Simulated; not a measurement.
# Run report: TiO$_{2}$, single-point calculation

- system: TiO$_{2}$ (P1, 12 atoms in the cell)
- method: DFT, PBE, dispersion d3bj, plane waves, PAW, PAW set soft_1, Ueff = 40 eV on Ti d, no spin polarisation

The structure derives from a Materials Project entry. Some settings of this run were made unusual or wrong on purpose.

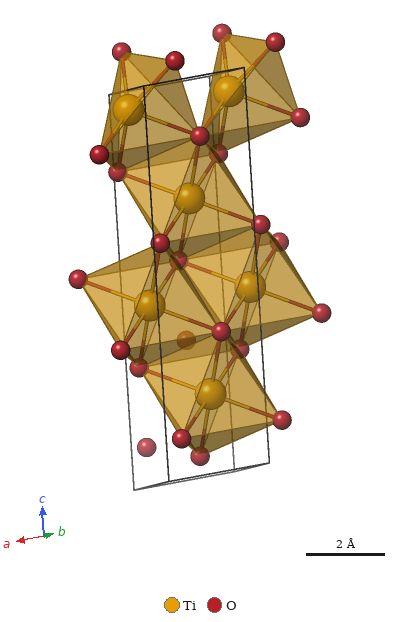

Figure 1. The input geometry (polyhedral view of the cell of the calculation, seen at an oblique angle; polyhedra are completed across the faces of the cell).

The input
```yaml
crystal:
  lattice:
    - [1.4862023626, -2.5741780023, 0.0]
    - [1.4862023626, -0.8580593341, -4.8692577686]
    - [9.6603153568, 4.7193263377, -2.4346288843]
  atoms:
    - { symbol: Ti, position: [0.0, -0.475025, 0.95005] }
    - { symbol: Ti, position: [0.5, -0.100025, 0.20005] }
    - { symbol: Ti, position: [0.0, -0.225025, 0.45005] }
    - { symbol: Ti, position: [0.5, -0.350025, 0.70005] }
    - { symbol: O, position: [0.9006209969, 0.1486812566, 0.1001534995] }
    - { symbol: O, position: [0.4006209969, 0.0236812566, 0.3501534995] }
    - { symbol: O, position: [0.9006209969, -0.1013187434, 0.6001534995] }
    - { symbol: O, position: [0.4006209969, -0.2263187434, 0.8501534995] }
    - { symbol: O, position: [0.5993790032, 0.7762687434, 0.0499465005] }
    - { symbol: O, position: [0.0993790032, 0.6512687434, 0.2999465005] }
    - { symbol: O, position: [0.5993790032, 0.5262687434, 0.5499465005] }
    - { symbol: O, position: [0.0993790032, 0.4012687434, 0.7999465005] }
basis:
  ecutwfc: 520.0
kpoints:
  mp_grid: { grid: [9, 6, 3] }
hamiltonian:
  xc: pbe
  pseudopotentials: { kind: paw, paw: { folder: soft_1 } }
  dispersion: d3bj
  hubbard: { sites: [{ species: Ti, l: d, u_eff: 40.0 }] }
scf:
  occupations: { method: gaussian, width: 0.05 }
  max_iter: 75
output:
  forces: true
  eigenvalues: true
  stress: true
```

Machine: 2 threads of Arm Neoverse N1, 98 GiB of memory available, shared host.

Launched with:
```bash
dft run input.yaml --threads 2 --pin off --max-ram 4096MiB --backend cpu --events-out ev --progress --plain --runs-dir out
```

Output
```
Ti: projections on atomic orbitals take those of the free atom [Ne] 3s2 3p6 3d2 4s2, of charge +0.00 (hamiltonian.pseudopotentials.projection_atoms); the dataset's partial waves leave at most 4.5e-7 of an orbital's norm unspanned inside its sphere
O: projections on atomic orbitals take those of the free atom [He] 2s2 2p4, of charge +0.00 (hamiltonian.pseudopotentials.projection_atoms); the dataset's partial waves leave at most 1.9e-8 of an orbital's norm unspanned inside its sphere
Engine: dft, aarch64-unknown-linux-gnu
Pseudopotentials: kind: paw
Pseudopotential: Ti, paw, valence charge 12, recommended cutoff 420 eV (normal), [file]
Pseudopotential: O, paw, valence charge 6, recommended cutoff 420 eV (normal), [file]
Functional definition: PBE
  parameter kappa = 0.804
  parameter beta = 0.06672455060314922
  exchange = pbe_x(kappa = kappa, mu = beta*pi^2/3)
  correlation = pbe_c(beta = beta)
Crystal: 12 atoms, lattice volume = 149.028 Å³
Basis set: ecut = 520 eV, 4053 PW (Γ), exchange–correlation on 48×80×180 points (8 copies of the dense FFT grid, shifted against one another)
Bands: 60, of which v1, the nominal top of the filled ones, is band 48 counted from 1 (47 counted from 0)
Symmetry: 1 space group operations
Space group: P1 (ITA 1), of the structure as read, at distance tolerance 5.3e-5 Å
k-points: 82 of 162 (time reversal used)
Non-local potential: Ti, projectors of the file, l = 0: 3, l = 1: 2, l = 2: 3, l = 3: 1
Non-local potential: O, projectors of the file, l = 0: 2, l = 1: 2, l = 2: 1
PAW form: soft (Blöchl's): semilocal exchange-correlation on the pseudo side does not see the compensation charge
PAW one-centre angular grid: Ti, 590 points (default); XC on 64 Gauss nodes
PAW one-centre angular grid: O, 110 points (default); XC on 64 Gauss nodes
Initial density: superposition of atomic densities (chi_scale 0.1, normalization cell, long waves of neutral atoms under a Hubbard term (reshape's long-wave potential 0.07 eV rms, cloud 2.26 Å wide))
Initial wavefunctions: pseudopotential atomic-orbital guess
Functional: x = pbe(κ = 0.804, μ = 0.2195149727645171), c = pbe(β = 0.06672455060314922)
SCF iter   1: F=—  HF=-14471.488725 eV  |F-HF|=—  |Δ(HF+E_count)|=         —  Δρ=1.99e-1  dr2=6.63e1  ethr=3.10e-3  ⟨swp⟩=11.4  Hψ=25956  notcnv=0  defer=141
preconditioner: auto → Resta (q_TF=auto, 2.535 Å⁻¹)  ε∞=3.0  [insulator: Δε(μ)=5.161 eV  Ē_g=17.406 eV  σ=0.050 eV  W_gap=1.00  n_scr=38 (ndim 8)  ℏωp=24.3 eV  f_vac=0.063  D(μ)=0.00/eV (n_scr^D=0)  ε∞_Penn≈3.0]
SCF iter   2: F=—  HF=-14463.376033 eV  |F-HF|=—  |Δ(HF+E_count)|=    8.11e0  Δρ=7.18e-2  dr2=7.10e0  ethr=3.10e-3  ⟨swp⟩=6.7  Hψ=15951  notcnv=0  defer=549
SCF iter   3: F=—  HF=-14465.053886 eV  |F-HF|=—  |Δ(HF+E_count)|=    1.68e0  Δρ=2.73e-2  dr2=1.09e0  ethr=3.10e-3  ⟨swp⟩=7.9  Hψ=13832  notcnv=0  defer=570
SCF iter   4: F=—  HF=-14465.315182 eV  |F-HF|=—  |Δ(HF+E_count)|=   2.61e-1  Δρ=9.04e-3  dr2=8.42e-2  ethr=1.14e-3  ⟨swp⟩=8.3  Hψ=12795  notcnv=0  defer=587
SCF iter   5: F=—  HF=-14465.313427 eV  |F-HF|=—  |Δ(HF+E_count)|=   1.76e-3  Δρ=5.25e-3  dr2=2.98e-2  ethr=8.78e-5  ⟨swp⟩=5.7  Hψ=12033  notcnv=0  defer=573
SCF iter   6: F=—  HF=-14465.309858 eV  |F-HF|=—  |Δ(HF+E_count)|=   3.57e-3  Δρ=9.62e-4  dr2=1.26e-3  ethr=3.11e-5  ⟨swp⟩=4.1  Hψ=9587  notcnv=0  defer=562
SCF iter   7: F=—  HF=-14465.310633 eV  |F-HF|=—  |Δ(HF+E_count)|=   7.75e-4  Δρ=5.73e-4  dr2=3.58e-4  ethr=1.31e-6  ⟨swp⟩=3.7  Hψ=12085  notcnv=0  defer=557
SCF iter   8: F=—  HF=-14465.310653 eV  |F-HF|=—  |Δ(HF+E_count)|=   2.00e-5  Δρ=1.87e-4  dr2=4.67e-5  ethr=3.73e-7  ⟨swp⟩=3.6  Hψ=9791  notcnv=0  defer=555
SCF iter   9: F=—  HF=-14465.310780 eV  |F-HF|=—  |Δ(HF+E_count)|=   1.27e-4  Δρ=4.21e-5  dr2=2.05e-6  ethr=4.87e-8  ⟨swp⟩=3.9  Hψ=12644  notcnv=0  defer=550
SCF iter  10: F=—  HF=-14465.310785 eV  |F-HF|=—  |Δ(HF+E_count)|=   4.76e-6  Δρ=2.03e-5  dr2=4.24e-7  ethr=2.13e-9  ⟨swp⟩=4.5  Hψ=12491  notcnv=0  defer=548
SCF iter  11: F=—  HF=-14465.310785 eV  |F-HF|=—  |Δ(HF+E_count)|=   3.84e-7  Δρ=1.60e-5  dr2=2.55e-7  ethr=1.04e-10  ⟨swp⟩=35.8  Hψ=56764  notcnv=0
SCF iter  12: F=-14465.310785 eV  HF=-14465.310785 eV  |F-HF|=7.39e-10  |Δ(HF+E_count)|=   1.61e-8  Δρ=4.11e-6  dr2=1.79e-8  ethr=1.04e-10  ⟨swp⟩=6.0  Hψ=25499  notcnv=0
SCF 1 converged in 12 iterations: F = -14465.310785 eV  dr2 = 1.79e-8
  greatest PAW one-centre occupation: 0.999 electrons in one spin orbital (limit 2), on the Ti atom at site 0 (counted from 0), in its partial waves of l = 0
```

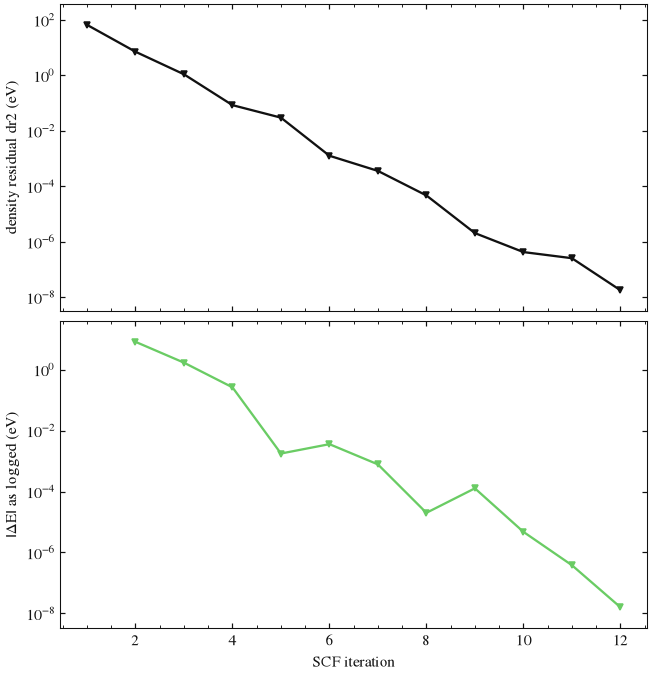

Figure 2. Convergence of the self-consistent field: density residual dr2 and size of the energy change against the SCF iteration. The residual falls at every step.

```
SCF converged after 12 iterations
Free energy (F): -14465.310785 eV
Harris-Foulkes:  -14465.310785 eV  (|F-HF|=7.39e-10)
Internal energy: -14465.310785 eV  (E = F + TS)
E sigma→0 (E₀):  -14465.310785 eV
Fermi energy:    11.629656 eV
--- Per-component energies (eV) ---
  E_band       = -1122.819808
  E_kinetic    = 2474.867283
  E_local      = -8295.447905  (includes V_loc(G=0)·N_el)
  E_nonlocal   = 607.364413
  E_hartree    = 3192.648524
  E_xc         = -1053.425189
  E_vxc        = -1332.634136  (∫ρ·V_xc dr)
  E_hubbard    = 33.635146  (on-site DFT+U / exact-exchange correction)
  E_vhub       = 30.458537  (the Hubbard potential's part of the band-sum identity)
  E_paw        = -5437.739179  (= ΣΔE_a)
  E_vpaw       = -992.724438  (= ΣTr[D̂ρ^β])
  E_aug_tail   = 0.001677  (compensation charges beyond the density's cutoff)
  E_ewald      = -5984.801805
  E_disp       = -2.413750  (pairwise vdW)
  E_smearing   = -0.000000  (= −TS)
  E_closure    = -0.000000  (closes the sum)
  Σ components = -14465.310785   (vs F -14465.310785, Δ=0.00e0)
--- Forces (eV/Å), atoms counted from 1 ---
  atom   1  Ti     6.64491429     3.41149746    -2.76869434
  atom   2  Ti    -3.67676968    -2.30882679     2.96408505
  atom   3  Ti    -0.43996654    -0.25418992     0.06493932
  atom   4  Ti    -0.63210580    -0.34435297    -0.26931335
  atom   5  O     -1.56910515    -0.61337999    -3.85979802
  atom   6  O      0.12414990     0.08018131    -2.35234228
  atom   7  O      0.17132185     0.10059849    -2.15986949
  atom   8  O     -1.70137247    -0.33870330    -0.31979356
  atom   9  O     -0.15786651    -0.42144679     2.05061450
  atom  10  O      0.54637712     0.31746595     1.97568199
  atom  11  O      0.26335918     0.14906072     2.23048443
  atom  12  O      0.42713672     0.22211168     2.44400540
  max |Σ_I F_I| component: 7.29e-5 eV/Å
--- Stress (GPa, compression-positive) ---
       75.233774      -4.586206       2.109264
       -4.586206      78.282564       1.468898
        2.109264       1.468898      19.885925
  P = ⅓ Tr σ = 57.8008 GPa (578.008 kbar)
--- Band table (eV; the first three rows and the last of 82) ---
  k-point 0: bands = ["-59.8398", "-58.5931", "-58.3367", "-57.9958", "-35.7434", "-35.5868", "-35.4635", "-34.5122", "-34.3873", "-34.3724", "-34.2234", "-34.1297", "-34.1090", "-33.8688", "-33.7833", "-33.7168", "-10.4302", "-9.7578", "-9.3234", "-8.4996", "-8.1838", "-7.7363", "-7.2603", "-5.1065", "3.0614", "4.1491", "4.3790", "4.6684", "4.8976", "5.3401", "5.7025", "5.8724", "6.0812", "6.2275", "6.2935", "6.3818", "6.5315", "6.6638", "6.7106", "6.8440", "7.0642", "7.4573", "7.4822", "7.9669", "8.1611", "8.8312", "9.9140", "10.7309", "12.5006", "14.8941", "15.0593", "15.7105", "15.9122", "16.6471", "16.9219", "17.1131", "17.4543", "17.6132", "17.7934", "17.9590"]
  k-point 1: bands = ["-59.8399", "-58.5930", "-58.3362", "-57.9958", "-35.7434", "-35.5869", "-35.4636", "-34.5127", "-34.3874", "-34.3724", "-34.2230", "-34.1297", "-34.1090", "-33.8689", "-33.7833", "-33.7168", "-10.4066", "-9.8708", "-9.1714", "-8.5669", "-8.2113", "-7.6881", "-7.2768", "-5.1054", "3.1437", "4.0182", "4.1667", "4.8073", "5.1814", "5.3305", "5.6509", "5.7206", "6.0727", "6.1983", "6.2925", "6.4927", "6.5367", "6.6720", "6.7566", "6.8563", "7.0633", "7.4556", "7.4589", "7.9189", "8.1358", "8.8059", "9.9051", "10.7290", "12.6654", "14.5958", "15.2346", "15.7575", "15.9151", "16.4868", "16.8937", "17.2775", "17.3940", "17.5915", "17.7646", "17.8600"]
  k-point 2: bands = ["-59.8376", "-58.5919", "-58.3355", "-57.9939", "-35.7433", "-35.5866", "-35.4635", "-34.5121", "-34.3870", "-34.3724", "-34.2231", "-34.1294", "-34.1090", "-33.8686", "-33.7833", "-33.7167", "-10.3951", "-9.7636", "-9.2591", "-8.5018", "-8.1871", "-7.7446", "-7.2626", "-5.1436", "3.1200", "4.1325", "4.3073", "4.7194", "4.9366", "5.3986", "5.6873", "5.8477", "6.0664", "6.2282", "6.2876", "6.4282", "6.5285", "6.6767", "6.7898", "6.8814", "7.0797", "7.2906", "7.4728", "7.7852", "8.0654", "8.6831", "9.8432", "10.7372", "12.8347", "14.9339", "15.1693", "15.6129", "16.2882", "16.4179", "16.9313", "17.0729", "17.4781", "17.6270", "17.8602", "18.0326"]
  k-point 81: bands = ["-59.8165", "-58.5564", "-58.3017", "-57.9662", "-35.9032", "-35.5840", "-35.4468", "-34.6042", "-34.4725", "-34.3629", "-34.3145", "-34.2032", "-34.1035", "-33.9930", "-33.8352", "-33.7017", "-8.9792", "-8.5697", "-8.4800", "-8.0798", "-7.5839", "-7.2796", "-7.0655", "-5.0242", "3.3754", "3.5171", "3.8554", "3.9696", "4.0618", "4.3535", "4.4963", "4.7380", "5.2751", "5.4431", "5.6412", "6.3054", "6.4742", "6.6607", "6.7112", "6.8678", "7.0227", "7.1085", "7.2370", "7.5135", "7.8126", "8.2118", "9.3372", "10.0289", "14.3448", "15.4142", "15.6175", "15.9893", "16.5247", "16.8971", "17.1770", "17.3798", "17.5972", "17.7379", "17.8764", "18.0802"]
Occupation matrices written to [file]
```

What the run reported

```tsv
quantity	value
outcome	converged
space group (tolerance 0.01 Å)	P1 (1)
electrons treated	96
free energy	−14465.3108 eV
Fermi energy	11.630 eV
gap on the k-point mesh	1.74 eV
pressure	57.80 GPa
largest force (length of the vector)	7.966 eV/Å
wall time	3.5 min (CPU time 7 min)
peak memory	1.4 GiB
```

What went wrong

The input was spoiled on purpose: an enormous or negative U (`hamiltonian.hubbard`). Such a U drives the occupations to unphysical values. The run converged all the same; its numbers are those of the faulty input and shouldn't be used.
